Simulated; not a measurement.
# SiNHO (triplet): wB97M-V, B2PLYP, RPA-PBE over vertical spin and charge gaps and displaced geometries, cc-pVDZ

Aim: run SiNHO (triplet) with these functionals over vertical spin and charge gaps and displaced geometries, and hold them against the top wave-function level at the same points.

Method: cc-pVDZ, all electrons in the functionals, frozen cores in the correlation of double hybrids and RPA; program: unnamed code, Gaussian basis.

Plan: wB97M-V, B2PLYP, RPA-PBE, at charge 0, triplet; charge 0, singlet; charge 0, quintet; charge 1, doublet; charge 1, quartet; displaced geometry v1; displaced geometry v2.

31 further runs of the same task are left out: 4 for a known fault of the program, 8 that didn't finish, 19 set aside as unsound or not needed. Runs told in other sessions of the task aren't counted.

### 1 The geometry

The geometry is a PBE0/def2-TZVP stationary point (not a proven minimum).

4 atoms, charge 0, spin multiplicity 3.

Atoms are counted from 1 here; the program's logs count them from 0.

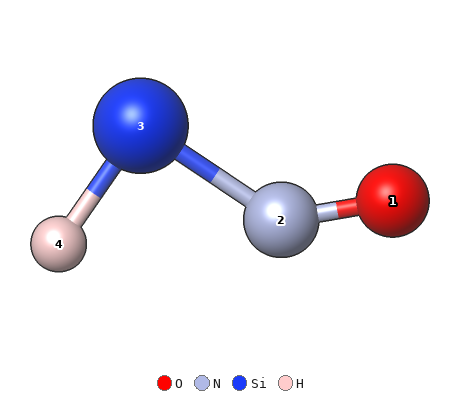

The structure; oxygen red, nitrogen light blue, silicon blue, hydrogen pink; atoms are numbered from 1 in the order of the file.

No dispersion term is added; wB97M-V holds VV10 nonlocal correlation.

The geometry shown and the zero of energy belong to the point charge 0, triplet. The yardstick, RCCSDT(Q), and other wave-function levels (R restricted, U unrestricted, valence and pair active spaces) come from earlier runs.

### 2 wB97M-V, charge 0, triplet

File in.yaml:

```yaml
crystal:
  periodic: [false, false, false]
  atoms:
    - {symbol: O, position_ang: [0.000000, -0.144299, 1.624079]}
    - {symbol: N, position_ang: [0.000000, 0.380867, 0.555568]}
    - {symbol: Si, position_ang: [0.000000, -0.153981, -1.144069]}
    - {symbol: H, position_ang: [0.000000, 1.288393, -1.621334]}
basis:
  gaussian: {orbitals: cc-pVDZ}
magnetization: {spin_polarized: true, initial_magnetization: 2}
hamiltonian: {xc: {name: wB97M-V}}
output: {forces: true, orbitals: {seedname: orbitals}}
```

Run with:

```sh
dft run in.yaml --threads 1 --pin off --events-out ev --progress --plain --max-ram 2393MiB
```

Standard output (excerpt; [...] marks lines left out):

```text
Functional definition: wB97M-V
  name "wB97M-V"
  cite "Mardirossian & Head-Gordon, J. Chem. Phys. 144, 214110 (2016) doi:10.1063/1.4952647"
  cite "Becke, J. Chem. Phys. 107, 8554 (1997) doi:10.1063/1.475007"
  cite "Vydrov & Van Voorhis, J. Chem. Phys. 133, 244103 (2010) doi:10.1063/1.3521275"
  # Of w^i u^j: cxij and so on, Table III.
[...]
  gx(w, u) = 1 - cx + cx01*u + cx10*w
  gss(w, u) = css00 + css04*u^4 + css10*w + css20*w^2 + css43*w^4*u^3
  gos(w, u) = cos00 + cos10*w + (cos20 + cos21*u)*w^2 + (cos60 + cos61*u)*w^6
[...]
      + integral(e_c_pw_mod_opposite_spin*gos(b97_w_opposite, b97_u_opposite)) + vv10(b, c)
494 factors; integrals over basis functions are off by at most 1.0e-3 eV
138 factors; integrals over basis functions are off by at most 8.7e-6 eV
[...]
mean field -11425.90454833 eV, -419.8942473949 hartree, gradient 5.3e-5 eV, S^2 2.006244; 1 other end points of the search recorded, 0 dependent functions left out
[...]
reference -11425.90457581 eV, -419.8942484046 hartree; 16, 14 occupied and 35, 37 virtual orbitals, 494 factors
Total energy: -11425.90457581 eV, -419.8942484046 hartree
Atom 0 at     0.000000    -0.144299     1.624079 Å, force     0.000000    -0.390640     0.620762 eV/Å
Atom 1 at     0.000000     0.380867     0.555568 Å, force     0.000000     0.637309    -0.046924 eV/Å
Atom 2 at     0.000000    -0.153981    -1.144069 Å, force    -0.000000    -0.374246    -0.546132 eV/Å
Atom 3 at     0.000000     1.288393    -1.621334 Å, force    -0.000000     0.127577    -0.027705 eV/Å
Dipole moment:     0.000000     0.006184    -0.220467 e Å
```

It took 9 s on 1 thread of Arm Neoverse V2, shared host.

From the report: ⟨S²⟩ of the determinant 2.006 (pure triplet: 2.00).

### 3 wB97M-V, charge 0, singlet

Changes to in.yaml since step 2:

```diff
@@ -9,3 +9,3 @@
   gaussian: {orbitals: cc-pVDZ}
-magnetization: {spin_polarized: true, initial_magnetization: 2}
+magnetization: {spin_polarized: true, initial_magnetization: 0}
 hamiltonian: {xc: {name: wB97M-V}}
```

Same command.

Standard output (excerpt; [...] marks lines left out):

```text
Functional definition: wB97M-V
  name "wB97M-V"
  cite "Mardirossian & Head-Gordon, J. Chem. Phys. 144, 214110 (2016) doi:10.1063/1.4952647"
  cite "Becke, J. Chem. Phys. 107, 8554 (1997) doi:10.1063/1.475007"
  cite "Vydrov & Van Voorhis, J. Chem. Phys. 133, 244103 (2010) doi:10.1063/1.3521275"
  # Of w^i u^j: cxij and so on, Table III.
[...]
  gx(w, u) = 1 - cx + cx01*u + cx10*w
  gss(w, u) = css00 + css04*u^4 + css10*w + css20*w^2 + css43*w^4*u^3
  gos(w, u) = cos00 + cos10*w + (cos20 + cos21*u)*w^2 + (cos60 + cos61*u)*w^6
[...]
      + integral(e_c_pw_mod_opposite_spin*gos(b97_w_opposite, b97_u_opposite)) + vv10(b, c)
494 factors; integrals over basis functions are off by at most 1.0e-3 eV
138 factors; integrals over basis functions are off by at most 8.7e-6 eV
[...]
mean field -11425.76052880 eV, -419.8889547746 hartree, gradient 5.6e-6 eV, S^2 0.772808; 7 other end points of the search recorded, 0 dependent functions left out
[...]
reference -11425.76055638 eV, -419.8889557883 hartree; 15, 15 occupied and 36, 36 virtual orbitals, 494 factors
Total energy: -11425.76055638 eV, -419.8889557883 hartree
Atom 0 at     0.000000    -0.144299     1.624079 Å, force    -0.000004     0.622410     0.306340 eV/Å
Atom 1 at     0.000000     0.380867     0.555568 Å, force     0.000004    -1.218116    -0.364499 eV/Å
Atom 2 at     0.000000    -0.153981    -1.144069 Å, force     0.000002     0.542768     0.183448 eV/Å
Atom 3 at     0.000000     1.288393    -1.621334 Å, force    -0.000003     0.052939    -0.125290 eV/Å
Dipole moment:    -0.000001    -0.011645    -0.235369 e Å
```

Run time: 31 s. Hardware: 1 thread of Arm Neoverse V2, shared host.

From the report: ⟨S²⟩ of the determinant 0.773 (pure singlet: 0.00). The determinant of wB97M-V (⟨S²⟩ 0.77) is far from a pure spin state, so its energy mixes those of several spin states; that is harmless only where they are near-degenerate.

From charge 0, triplet: +0.144 eV.

### 4 wB97M-V, charge 0, quintet

Changes to in.yaml since step 3:

```diff
@@ -9,4 +9,4 @@
   gaussian: {orbitals: cc-pVDZ}
-magnetization: {spin_polarized: true, initial_magnetization: 0}
+magnetization: {spin_polarized: true, initial_magnetization: 4}
 hamiltonian: {xc: {name: wB97M-V}}
-output: {forces: true, orbitals: {seedname: orbitals}}
+output: {orbitals: {seedname: orbitals}}
```

Launched as before.

Standard output (excerpt; [...] marks lines left out):

```text
Functional definition: wB97M-V
  name "wB97M-V"
  cite "Mardirossian & Head-Gordon, J. Chem. Phys. 144, 214110 (2016) doi:10.1063/1.4952647"
  cite "Becke, J. Chem. Phys. 107, 8554 (1997) doi:10.1063/1.475007"
  cite "Vydrov & Van Voorhis, J. Chem. Phys. 133, 244103 (2010) doi:10.1063/1.3521275"
  # Of w^i u^j: cxij and so on, Table III.
[...]
  gx(w, u) = 1 - cx + cx01*u + cx10*w
  gss(w, u) = css00 + css04*u^4 + css10*w + css20*w^2 + css43*w^4*u^3
  gos(w, u) = cos00 + cos10*w + (cos20 + cos21*u)*w^2 + (cos60 + cos61*u)*w^6
[...]
      + integral(e_c_pw_mod_opposite_spin*gos(b97_w_opposite, b97_u_opposite)) + vv10(b, c)
494 factors; integrals over basis functions are off by at most 1.0e-3 eV
138 factors; integrals over basis functions are off by at most 8.7e-6 eV
[...]
mean field -11422.78381072 eV, -419.7795624029 hartree, gradient 6.2e-5 eV, S^2 6.006769; 0 other end points of the search recorded, 0 dependent functions left out
reference -11422.78383760 eV, -419.7795633908 hartree; 17, 13 occupied and 34, 38 virtual orbitals, 494 factors
Total energy: -11422.78383760 eV, -419.7795633908 hartree
```

Run time: 7.5 s. Hardware: 1 thread of Arm Neoverse V2, shared host.

From the report: ⟨S²⟩ of the determinant 6.007 (pure quintet: 6.00).

From charge 0, triplet: +3.121 eV.

### 5 wB97M-V, charge 1, doublet

Changes to in.yaml since step 4:

```diff
@@ -9,4 +9,5 @@
   gaussian: {orbitals: cc-pVDZ}
-magnetization: {spin_polarized: true, initial_magnetization: 4}
+total_charge: 1
+magnetization: {spin_polarized: true, initial_magnetization: 1}
 hamiltonian: {xc: {name: wB97M-V}}
-output: {orbitals: {seedname: orbitals}}
+output: {forces: true, orbitals: {seedname: orbitals}}
```

The command is unchanged.

Standard output (excerpt; [...] marks lines left out):

```text
Functional definition: wB97M-V
  name "wB97M-V"
  cite "Mardirossian & Head-Gordon, J. Chem. Phys. 144, 214110 (2016) doi:10.1063/1.4952647"
  cite "Becke, J. Chem. Phys. 107, 8554 (1997) doi:10.1063/1.475007"
  cite "Vydrov & Van Voorhis, J. Chem. Phys. 133, 244103 (2010) doi:10.1063/1.3521275"
  # Of w^i u^j: cxij and so on, Table III.
[...]
  gx(w, u) = 1 - cx + cx01*u + cx10*w
  gss(w, u) = css00 + css04*u^4 + css10*w + css20*w^2 + css43*w^4*u^3
  gos(w, u) = cos00 + cos10*w + (cos20 + cos21*u)*w^2 + (cos60 + cos61*u)*w^6
[...]
      + integral(e_c_pw_mod_opposite_spin*gos(b97_w_opposite, b97_u_opposite)) + vv10(b, c)
494 factors; integrals over basis functions are off by at most 1.0e-3 eV
138 factors; integrals over basis functions are off by at most 8.7e-6 eV
[...]
mean field -11417.30649606 eV, -419.5782748018 hartree, gradient 2.1e-5 eV, S^2 0.858598; 3 other end points of the search recorded, 0 dependent functions left out
[...]
reference -11417.30652458 eV, -419.5782758501 hartree; 15, 14 occupied and 36, 37 virtual orbitals, 494 factors
Total energy: -11417.30652458 eV, -419.5782758501 hartree
Atom 0 at     0.000000    -0.144299     1.624079 Å, force     0.000000     2.617913    -2.816328 eV/Å
Atom 1 at     0.000000     0.380867     0.555568 Å, force     0.000000    -3.225852     4.025640 eV/Å
Atom 2 at     0.000000    -0.153981    -1.144069 Å, force     0.000000     0.767054    -1.011088 eV/Å
Atom 3 at     0.000000     1.288393    -1.621334 Å, force    -0.000000    -0.159114    -0.198225 eV/Å
Dipole moment:     0.000000    -0.055314    -0.630022 e Å
```

It took 13 s on 1 thread of Arm Neoverse V2, shared host.

From the report: ⟨S²⟩ of the determinant 0.859 (pure doublet: 0.75).

From charge 0, triplet: +8.598 eV.

### 6 wB97M-V, charge 1, quartet

Changes to in.yaml since step 5:

```diff
@@ -10,3 +10,3 @@
 total_charge: 1
-magnetization: {spin_polarized: true, initial_magnetization: 1}
+magnetization: {spin_polarized: true, initial_magnetization: 3}
 hamiltonian: {xc: {name: wB97M-V}}
```

Launched as before.

Standard output (excerpt; [...] marks lines left out):

```text
Functional definition: wB97M-V
  name "wB97M-V"
  cite "Mardirossian & Head-Gordon, J. Chem. Phys. 144, 214110 (2016) doi:10.1063/1.4952647"
  cite "Becke, J. Chem. Phys. 107, 8554 (1997) doi:10.1063/1.475007"
  cite "Vydrov & Van Voorhis, J. Chem. Phys. 133, 244103 (2010) doi:10.1063/1.3521275"
  # Of w^i u^j: cxij and so on, Table III.
[...]
  gx(w, u) = 1 - cx + cx01*u + cx10*w
  gss(w, u) = css00 + css04*u^4 + css10*w + css20*w^2 + css43*w^4*u^3
  gos(w, u) = cos00 + cos10*w + (cos20 + cos21*u)*w^2 + (cos60 + cos61*u)*w^6
[...]
      + integral(e_c_pw_mod_opposite_spin*gos(b97_w_opposite, b97_u_opposite)) + vv10(b, c)
494 factors; integrals over basis functions are off by at most 1.0e-3 eV
138 factors; integrals over basis functions are off by at most 8.7e-6 eV
[...]
mean field -11416.10672218 eV, -419.5341839249 hartree, gradient 4.3e-5 eV, S^2 3.762304; 0 other end points of the search recorded, 0 dependent functions left out
[...]
reference -11416.10675009 eV, -419.5341849508 hartree; 16, 13 occupied and 35, 38 virtual orbitals, 494 factors
Total energy: -11416.10675009 eV, -419.5341849508 hartree
Atom 0 at     0.000000    -0.144299     1.624079 Å, force    -0.000000     0.136464    -0.710244 eV/Å
Atom 1 at     0.000000     0.380867     0.555568 Å, force     0.000000    -0.638208     0.794267 eV/Å
Atom 2 at     0.000000    -0.153981    -1.144069 Å, force    -0.000000     0.702785     0.629354 eV/Å
Atom 3 at     0.000000     1.288393    -1.621334 Å, force     0.000000    -0.201040    -0.713377 eV/Å
Dipole moment:     0.000000    -0.142379    -0.869375 e Å
```

Wall time 8 s (1 thread of Arm Neoverse V2, shared host).

From the report: ⟨S²⟩ of the determinant 3.762 (pure quartet: 3.75).

From charge 0, triplet: +9.798 eV.

### 7 wB97M-V, displaced geometry v1

File in.yaml:

```yaml
crystal:
  periodic: [false, false, false]
  atoms:
    - {symbol: O, position_ang: [-0.021251, -0.160652, 1.652682]}
    - {symbol: N, position_ang: [-0.022084, 0.348371, 0.573018]}
    - {symbol: Si, position_ang: [0.025880, -0.127167, -1.169232]}
    - {symbol: H, position_ang: [-0.076897, 1.252393, -1.616695]}
basis:
  gaussian: {orbitals: cc-pVDZ}
magnetization: {spin_polarized: true, initial_magnetization: 2}
hamiltonian: {xc: {name: wB97M-V}}
output: {orbitals: {seedname: orbitals}}
```

The command is unchanged.

Standard output (excerpt; [...] marks lines left out):

```text
Functional definition: wB97M-V
  name "wB97M-V"
  cite "Mardirossian & Head-Gordon, J. Chem. Phys. 144, 214110 (2016) doi:10.1063/1.4952647"
  cite "Becke, J. Chem. Phys. 107, 8554 (1997) doi:10.1063/1.475007"
  cite "Vydrov & Van Voorhis, J. Chem. Phys. 133, 244103 (2010) doi:10.1063/1.3521275"
  # Of w^i u^j: cxij and so on, Table III.
[...]
  gx(w, u) = 1 - cx + cx01*u + cx10*w
  gss(w, u) = css00 + css04*u^4 + css10*w + css20*w^2 + css43*w^4*u^3
  gos(w, u) = cos00 + cos10*w + (cos20 + cos21*u)*w^2 + (cos60 + cos61*u)*w^6
[...]
      + integral(e_c_pw_mod_opposite_spin*gos(b97_w_opposite, b97_u_opposite)) + vv10(b, c)
494 factors; integrals over basis functions are off by at most 1.2e-3 eV
138 factors; integrals over basis functions are off by at most 8.2e-6 eV
[...]
mean field -11425.85379415 eV, -419.8923822132 hartree, gradient 6.1e-5 eV, S^2 2.006475; 2 other end points of the search recorded, 0 dependent functions left out
reference -11425.85382166 eV, -419.8923832242 hartree; 16, 14 occupied and 35, 37 virtual orbitals, 494 factors
Total energy: -11425.85382166 eV, -419.8923832242 hartree
```

It took 8.5 s on 1 thread of Arm Neoverse V2, shared host.

From the report: ⟨S²⟩ of the determinant 2.006 (pure triplet: 2.00).

From charge 0, triplet: +0.051 eV.

### 8 wB97M-V, displaced geometry v2

File in.yaml:

```yaml
crystal:
  periodic: [false, false, false]
  atoms:
    - {symbol: O, position_ang: [0.081103, -0.133501, 1.619340]}
    - {symbol: N, position_ang: [-0.083771, 0.400038, 0.562423]}
    - {symbol: Si, position_ang: [-0.007150, -0.167233, -1.145394]}
    - {symbol: H, position_ang: [0.075958, 1.219871, -1.604445]}
basis:
  gaussian: {orbitals: cc-pVDZ}
magnetization: {spin_polarized: true, initial_magnetization: 2}
hamiltonian: {xc: {name: wB97M-V}}
output: {forces: true, orbitals: {seedname: orbitals}}
```

Same command.

Standard output (excerpt; [...] marks lines left out):

```text
Functional definition: wB97M-V
  name "wB97M-V"
  cite "Mardirossian & Head-Gordon, J. Chem. Phys. 144, 214110 (2016) doi:10.1063/1.4952647"
  cite "Becke, J. Chem. Phys. 107, 8554 (1997) doi:10.1063/1.475007"
  cite "Vydrov & Van Voorhis, J. Chem. Phys. 133, 244103 (2010) doi:10.1063/1.3521275"
  # Of w^i u^j: cxij and so on, Table III.
[...]
  gx(w, u) = 1 - cx + cx01*u + cx10*w
  gss(w, u) = css00 + css04*u^4 + css10*w + css20*w^2 + css43*w^4*u^3
  gos(w, u) = cos00 + cos10*w + (cos20 + cos21*u)*w^2 + (cos60 + cos61*u)*w^6
[...]
      + integral(e_c_pw_mod_opposite_spin*gos(b97_w_opposite, b97_u_opposite)) + vv10(b, c)
494 factors; integrals over basis functions are off by at most 1.1e-3 eV
138 factors; integrals over basis functions are off by at most 8.4e-6 eV
[...]
mean field -11425.85392049 eV, -419.8923868562 hartree, gradient 4.6e-5 eV, S^2 2.007076; 2 other end points of the search recorded, 0 dependent functions left out
[...]
reference -11425.85394804 eV, -419.8923878686 hartree; 16, 14 occupied and 35, 37 virtual orbitals, 494 factors
Total energy: -11425.85394804 eV, -419.8923878686 hartree
Atom 0 at     0.081103    -0.133501     1.619340 Å, force    -0.186520    -0.222302     0.326798 eV/Å
Atom 1 at    -0.083771     0.400038     0.562423 Å, force     0.279299     0.333391    -0.010205 eV/Å
Atom 2 at    -0.007150    -0.167233    -1.145394 Å, force    -0.014736    -1.182467     0.074355 eV/Å
Atom 3 at     0.075958     1.219871    -1.604445 Å, force    -0.078043     1.071378    -0.390948 eV/Å
Dipole moment:    -0.006292     0.022923    -0.247388 e Å
```

Run time: 10 s. Hardware: 1 thread of Arm Neoverse V2, shared host.

From the report: ⟨S²⟩ of the determinant 2.007 (pure triplet: 2.00).

From charge 0, triplet: +0.051 eV.

### 9 B2PLYP, charge 0, triplet

File in.yaml:

```yaml
crystal:
  periodic: [false, false, false]
  atoms:
    - {symbol: O, position_ang: [0.000000, -0.144299, 1.624079]}
    - {symbol: N, position_ang: [0.000000, 0.380867, 0.555568]}
    - {symbol: Si, position_ang: [0.000000, -0.153981, -1.144069]}
    - {symbol: H, position_ang: [0.000000, 1.288393, -1.621334]}
basis:
  gaussian: {orbitals: cc-pVDZ}
magnetization: {spin_polarized: true, initial_magnetization: 2}
hamiltonian: {xc: {name: B2PLYP}}
correlation: {electrons: outside_noble_gas}
```

The command is unchanged.

Standard output (excerpt; [...] marks lines left out):

```text
Functional definition: B2PLYP
  name "B2PLYP"
  cite "Grimme, J. Chem. Phys. 124, 034108 (2006) doi:10.1063/1.2148954"
  cite "Becke, Phys. Rev. A 38, 3098 (1988) doi:10.1103/PhysRevA.38.3098"
  cite "Lee, Yang & Parr, Phys. Rev. B 37, 785 (1988) doi:10.1103/PhysRevB.37.785"
[...]
494 factors; integrals over basis functions are off by at most 1.0e-3 eV
[...]
mean field -11417.16909765 eV, -419.5732255035 hartree, gradient 7.4e-6 eV, S^2 2.013804; 2 other end points of the search recorded, 0 dependent functions left out
7 core orbitals not correlated: weight in the atoms' cores, before any rotation towards them, 1.000 or more for the frozen orbitals, at most 0.000 for the correlated occupied ones
reference -11417.16921041 eV, -419.5732296473 hartree; 9, 7 occupied and 35, 37 virtual orbitals, 494 factors
second order -13.80358418 eV of doubles, -0.00000000 eV of singles
Total energy: -11420.89617814 eV, -419.7101931851 hartree
```

Run time: 3 s. Hardware: 1 thread of Arm Neoverse V2, shared host.

From the report: ⟨S²⟩ of the determinant 2.014 (pure triplet: 2.00).

### 10 B2PLYP, charge 0, singlet

Changes to in.yaml since step 9:

```diff
@@ -9,3 +9,3 @@
   gaussian: {orbitals: cc-pVDZ}
-magnetization: {spin_polarized: true, initial_magnetization: 2}
+magnetization: {spin_polarized: true, initial_magnetization: 0}
 hamiltonian: {xc: {name: B2PLYP}}
```

Same command.

Standard output (excerpt; [...] marks lines left out):

```text
Functional definition: B2PLYP
  name "B2PLYP"
  cite "Grimme, J. Chem. Phys. 124, 034108 (2006) doi:10.1063/1.2148954"
  cite "Becke, Phys. Rev. A 38, 3098 (1988) doi:10.1103/PhysRevA.38.3098"
  cite "Lee, Yang & Parr, Phys. Rev. B 37, 785 (1988) doi:10.1103/PhysRevB.37.785"
[...]
494 factors; integrals over basis functions are off by at most 1.0e-3 eV
[...]
mean field -11416.97681150 eV, -419.5661591179 hartree, gradient 4.8e-6 eV, S^2 1.038259; 8 other end points of the search recorded, 0 dependent functions left out
7 core orbitals not correlated: weight in the atoms' cores, before any rotation towards them, 1.000 or more for the frozen orbitals, at most 0.000 for the correlated occupied ones
reference -11416.97692512 eV, -419.5661632934 hartree; 8, 8 occupied and 36, 36 virtual orbitals, 494 factors
second order -14.20529837 eV of doubles, -0.00000000 eV of singles
Total energy: -11420.81235568 eV, -419.7071127667 hartree
```

Run time: 11 s. Hardware: 1 thread of Arm Neoverse V2, shared host.

From the report: ⟨S²⟩ of the determinant 1.038 (pure singlet: 0.00). The determinant of B2PLYP (⟨S²⟩ 1.04) is far from a pure spin state, so its energy mixes those of several spin states; that is harmless only where they are near-degenerate.

From charge 0, triplet: +0.084 eV.

### 11 B2PLYP, charge 0, quintet

Changes to in.yaml since step 10:

```diff
@@ -9,3 +9,3 @@
   gaussian: {orbitals: cc-pVDZ}
-magnetization: {spin_polarized: true, initial_magnetization: 0}
+magnetization: {spin_polarized: true, initial_magnetization: 4}
 hamiltonian: {xc: {name: B2PLYP}}
```

Launched as before.

Standard output (excerpt; [...] marks lines left out):

```text
Functional definition: B2PLYP
  name "B2PLYP"
  cite "Grimme, J. Chem. Phys. 124, 034108 (2006) doi:10.1063/1.2148954"
  cite "Becke, Phys. Rev. A 38, 3098 (1988) doi:10.1103/PhysRevA.38.3098"
  cite "Lee, Yang & Parr, Phys. Rev. B 37, 785 (1988) doi:10.1103/PhysRevB.37.785"
[...]
494 factors; integrals over basis functions are off by at most 1.0e-3 eV
[...]
mean field -11414.62294453 eV, -419.4796561023 hartree, gradient 7.7e-6 eV, S^2 6.017421; 0 other end points of the search recorded, 0 dependent functions left out
7 core orbitals not correlated: weight in the atoms' cores, before any rotation towards them, 1.000 or more for the frozen orbitals, at most 0.000 for the correlated occupied ones
reference -11414.62305444 eV, -419.4796601412 hartree; 10, 6 occupied and 34, 38 virtual orbitals, 494 factors
second order -12.47650335 eV of doubles, -0.00000000 eV of singles
Total energy: -11417.99171034 eV, -419.6034559623 hartree
```

Run time: 2 s. Hardware: 1 thread of Arm Neoverse V2, shared host.

From the report: ⟨S²⟩ of the determinant 6.017 (pure quintet: 6.00).

From charge 0, triplet: +2.904 eV.

### 12 B2PLYP, charge 1, doublet

Changes to in.yaml since step 11:

```diff
@@ -9,3 +9,4 @@
   gaussian: {orbitals: cc-pVDZ}
-magnetization: {spin_polarized: true, initial_magnetization: 4}
+total_charge: 1
+magnetization: {spin_polarized: true, initial_magnetization: 1}
 hamiltonian: {xc: {name: B2PLYP}}
```

Launched as before.

Standard output (excerpt; [...] marks lines left out):

```text
Functional definition: B2PLYP
  name "B2PLYP"
  cite "Grimme, J. Chem. Phys. 124, 034108 (2006) doi:10.1063/1.2148954"
  cite "Becke, Phys. Rev. A 38, 3098 (1988) doi:10.1103/PhysRevA.38.3098"
  cite "Lee, Yang & Parr, Phys. Rev. B 37, 785 (1988) doi:10.1103/PhysRevB.37.785"
[...]
494 factors; integrals over basis functions are off by at most 1.0e-3 eV
[...]
mean field -11408.54500930 eV, -419.2562961024 hartree, gradient 2.3e-6 eV, S^2 1.134653; 5 other end points of the search recorded, 0 dependent functions left out
7 core orbitals not correlated: weight in the atoms' cores, before any rotation towards them, 1.000 or more for the frozen orbitals, at most 0.000 for the correlated occupied ones
reference -11408.54512224 eV, -419.2563002528 hartree; 8, 7 occupied and 36, 37 virtual orbitals, 494 factors
second order -14.33956846 eV of doubles, -0.00000000 eV of singles
Total energy: -11412.41680573 eV, -419.3985819965 hartree
```

Wall time 7.5 s (1 thread of Arm Neoverse V2, shared host).

From the report: ⟨S²⟩ of the determinant 1.135 (pure doublet: 0.75).

From charge 0, triplet: +8.479 eV.

[end of part 1 of 2]
